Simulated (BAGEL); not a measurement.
# AlCl (aluminium monochloride) at PBE0/aug-cc-pVTZ (density fitting with qzvpp-jkfit)

What is the energy change on altering one bond length of AlCl (aluminium monochloride) at PBE0/aug-cc-pVTZ (density fitting with qzvpp-jkfit)? 

Program for the calculation: BAGEL 1.2.2.

11 further runs of the same task are left out: 11 set aside as unsound or not needed.

**Experimental background.**

For the free AlCl molecule, ultraviolet absorption in laser-ablated gas cooled by helium puts the A¹Π(v′=0) ← X¹Σ⁺(v=0) Q branch of Al³⁵Cl, a peak of overlapping lines, at 38237.4877 ± 0.0005 cm⁻¹ [1]. Laser-induced fluorescence in a cryogenic buffer-gas beam used the same Q transitions, at a nominal wavelength of 261.5 nm [2]. A Dunham fit to the absorption data, which cover only the 0–0 and 1–1 bands, gives a minimum-to-minimum energy Tₑ of 38253.22 ± 0.02 cm⁻¹ [1]. The Q-branch peak lies about 16 cm⁻¹ below this, chiefly because the zero-point energy is smaller in the A state.

For the A state, the fit gives harmonic frequencies ωₑ of 452.54 ± 0.05 cm⁻¹ (Al³⁵Cl) and 447.19 ± 0.05 cm⁻¹ (Al³⁷Cl) [1]; anharmonicity puts the fundamentals about 11 cm⁻¹ lower. The rotational constants Bₑ are 0.24535 ± 0.00002 and 0.23958 ± 0.00002 cm⁻¹, respectively [1]. The equilibrium bond length is reported as 2.1220 Å [1], but Bₑ implies a bond about 0.002 Å longer, so the third decimal is doubtful.

For the a³Π₁ state, two experimental Tₑ values quoted from earlier work are 24593.84 and 24855.46 cm⁻¹ [1]. Their difference is close to the zero-point energy of the triplet state, so the higher value may refer to its v=0 level, counted from the ground-state minimum, rather than to its own minimum. The same two experiments give a³Π₁–a³Π₀ splittings of 65.84 and 62.36 cm⁻¹, and a³Π₂–a³Π₁ splittings of 64.16 and 64.29 cm⁻¹ [1]; the spread is thus much larger for the lower interval.

Sources

[1] "Spectroscopy on the $A^1\Pi \leftarrow X^1\Sigma^+$ Transition of Buffer-Gas Cooled AlCl" (2021, arXiv:2105.01211)
[2] "Low Duty Cycle Pulsed UV Technique for Spectroscopy of Aluminum Monochloride" (2024, arXiv:2406.03483)

This is context; the session makes no direct comparison.

## 1. The structure to begin with

The species is AlCl (2 atoms), meant as a singlet with charge 0. As SMILES, `[Al][Cl]`. Geometry: the measured bond length.

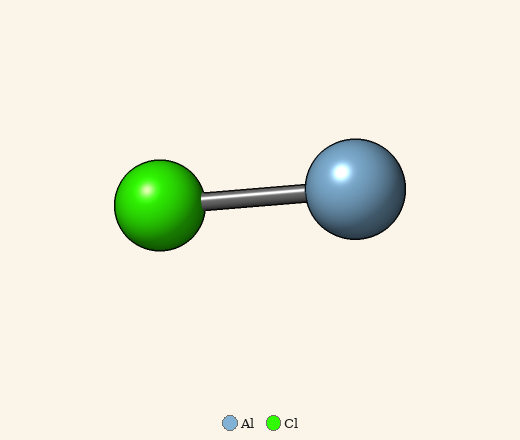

The structure, seen from a chosen angle (aluminium light blue, chlorine green).

## 2. A single-point energy at PBE0/aug-cc-pVTZ (density fitting with qzvpp-jkfit)

Contents of dft.json:

```json
{ "bagel": [

{
  "title": "molecule",
  "basis": "aug-cc-pvtz.json",
  "df_basis": "qzvpp-jkfit",
  "angstrom": true,
  "geometry": [
    { "atom": "Al", "xyz": [    0.000000,    0.000000,    0.000000 ] },
    { "atom": "Cl", "xyz": [    0.000000,    0.000000,    2.130113 ] }
  ]
},
{
  "title": "ks",
  "xc_func": "pbe0",
  "charge": 0
},
{
  "title": "print",
  "file": "orbitals.molden",
  "orbitals": true
}

]}
```

The basis set aug-cc-pVTZ is read from a file made from the Basis Set Exchange's data (not shown).

On the command line:

```bash
$ BAGEL_NUM_THREADS=1 BAGEL dft.json > dft.out
```

Output:

```text
* using 1 threads per process

  ===============================================================
  ===============================================================

  *** Geometry ***

  { "atom" : "Al", "xyz" : [      0.000000,      0.000000,      0.000000 ] },
  { "atom" : "Cl", "xyz" : [      0.000000,      0.000000,      4.025330 ] },

  Number of auxiliary basis functions:      256

  Since a DF basis is specified, we compute 2- and 3-index integrals:
    o Being stored without compression. Storage requirement is 0.020 GB

  Number of basis functions:      100
  Number of electrons      :       30

    * METHOD: MOLECULE                             0.08

  *** Kohn-Sham DFT ***

    * Removing 1867 points whose weight is below 1.00e-10
    * Grid points: 27945

  === Nuclear Repulsion ===
    54.9023284483

       - DIIS with orbital gradients will be used.

  === KS iteration (pbe0 / aug-cc-pvtz.json) ===
      0       -673.55323148          0.09754456           0.11
      1       -685.29841927          0.13164899           0.10
      2       -693.46680550          0.07689589           0.09
      3       -699.17279524          0.07498696           0.09
      4       -702.32540386          0.01490518           0.09
      5       -702.34129643          0.01569631           0.09
      6       -702.41745671          0.00767987           0.09
      7       -702.44284079          0.00275311           0.09
      8       -702.44619807          0.00036256           0.09
      9       -702.44625826          0.00003003           0.09
     10       -702.44625892          0.00000391           0.09
     11       -702.44625893          0.00000103           0.09
     12       -702.44625893          0.00000046           0.09
     13       -702.44625893          0.00000008           0.09
     14       -702.44625893          0.00000002           0.09
     15       -702.44625893          0.00000000           0.09
    * SCF iteration converged.

    * Permanent dipole moment:
           (    0.000000,     0.000000,     0.583635) a.u.

    * METHOD: KS                                   1.58

    * METHOD: PRINT                                0.02

  ===============================================================
```

Wall time 1.9 s (1 thread of Arm Neoverse V2, shared host); peak memory 0.17 GiB.

## 3. The distorted shape at the same level

Contents of calc.json:

```json
{ "bagel": [

{
  "title": "molecule",
  "basis": "aug-cc-pvtz.json",
  "df_basis": "qzvpp-jkfit",
  "angstrom": true,
  "geometry": [
    { "atom": "Al", "xyz": [       0.000000,       0.000000,      -1.065087 ] },
    { "atom": "Cl", "xyz": [       0.000000,       0.000000,       2.130113 ] }
  ]
},

{
  "title": "ks",
  "xc_func": "pbe0"
},

{
  "title": "print",
  "file": "orbitals.molden",
  "orbitals": true
}

]}
```

The basis set aug-cc-pVTZ is read from a file made from the Basis Set Exchange's data (not shown).

On the command line:

```bash
$ BAGEL_NUM_THREADS=1 BAGEL calc.json > calc.out
```

Output:

```text
* using 1 threads per process

  ===============================================================
  ===============================================================

  *** Geometry ***

  { "atom" : "Al", "xyz" : [      0.000000,      0.000000,     -2.012723 ] },
  { "atom" : "Cl", "xyz" : [      0.000000,      0.000000,      4.025330 ] },

  Number of auxiliary basis functions:      256

  Since a DF basis is specified, we compute 2- and 3-index integrals:
    o Being stored without compression. Storage requirement is 0.020 GB

  Number of basis functions:      100
  Number of electrons      :       30

    * METHOD: MOLECULE                             0.08

  *** Kohn-Sham DFT ***

    * Removing 1328 points whose weight is below 1.00e-10
    * Grid points: 28484

  === Nuclear Repulsion ===
    36.6012029163

       - DIIS with orbital gradients will be used.

  === KS iteration (pbe0 / aug-cc-pvtz.json) ===
      0       -673.25625556          0.08480442           0.11
      1       -684.81737568          0.11728719           0.10
      2       -624.81547300          0.14217991           0.09
      3       -688.49657221          0.06936623           0.09
      4       -699.54699070          0.03804975           0.09
      5       -702.08650869          0.02143288           0.09
      6       -702.28860439          0.01043747           0.09
      7       -702.31134709          0.00823296           0.09
      8       -702.35187843          0.00499472           0.09
      9       -702.36344840          0.00336396           0.09
     10       -702.37213075          0.00013854           0.09
     11       -702.37214829          0.00002812           0.09
     12       -702.37214874          0.00000734           0.09
     13       -702.37214880          0.00000063           0.09
     14       -702.37214880          0.00000024           0.09
     15       -702.37214880          0.00000006           0.09
     16       -702.37214880          0.00000001           0.09
    * SCF iteration converged.

    * Permanent dipole moment:
           (    0.000000,     0.000000,     3.346853) a.u.

    * METHOD: KS                                   1.70

    * METHOD: PRINT                                0.02

  ===============================================================
```

It took 2 s on 1 thread of Arm Neoverse V2, shared host; peak memory 0.17 GiB.

## 4. Results

Level: PBE0/aug-cc-pVTZ (density fitting with qzvpp-jkfit).

```
                                                           quantity          value
                                          first shape: total energy  -702.44626 Eh
                                         first shape: dipole moment         1.48 D
                                           first shape: HOMO energy       -7.00 eV
                                           first shape: LUMO energy       -1.69 eV
                                         first shape: HOMO–LUMO gap        5.31 eV
                                      distorted shape: total energy  -702.37215 Eh
                                     distorted shape: dipole moment         8.51 D
                                       distorted shape: HOMO energy       -6.73 eV
                                       distorted shape: LUMO energy       -3.14 eV
                                     distorted shape: HOMO–LUMO gap        3.59 eV
energy change with the Al1–Cl2 bond stretched from 2.130 to 3.195 Å       2.017 eV
```

In words: With the Al1–Cl2 bond stretched from 2.130 to 3.195 Å the energy rises by 2.02 eV (195 kJ/mol). The first shape isn't relaxed at this level, so the change isn't measured from a minimum.
